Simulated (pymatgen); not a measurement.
# Neutron powder lines of NdRuAsO

NdRuAsO (space group P4/nmm, No. 129), a = 4.135 Å and c = 8.325 Å (computed by DFT). This is a computed pattern, not a measured one: kinematic neutron intensities for neutrons of 1.622 Å from 5° to 90°, with B factors of 0.3 to 0.6 Å², nuclear scattering alone. Lines under 0.5 % of the strongest are left out.

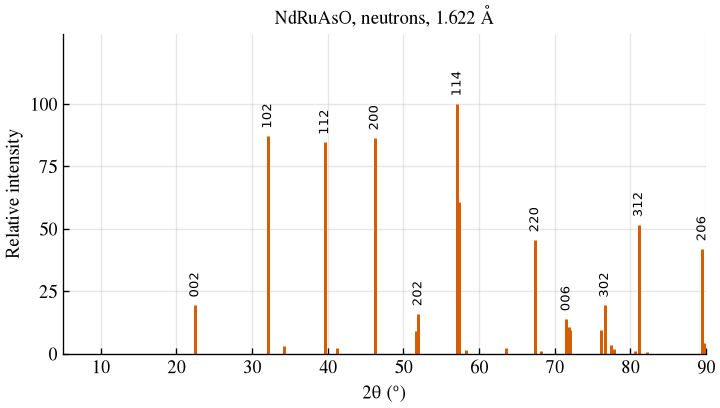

The strongest line is (114) at 2θ = 57.15°, which by Bragg's law belongs to a spacing of 1.696 Å. The next strongest, (102) at 32.10°, reaches 87 % of it. The first line, (002) at 22.47°, comes from the widest-spaced planes that reflect noticeably, 4.163 Å apart. The lines (002) and (006) are orders of reflection by the same planes, stacked along the long c axis.

Run time: 1.3 s on 1 thread of Arm Neoverse V2, shared host (pymatgen, neutron powder pattern, NdAsRuO).
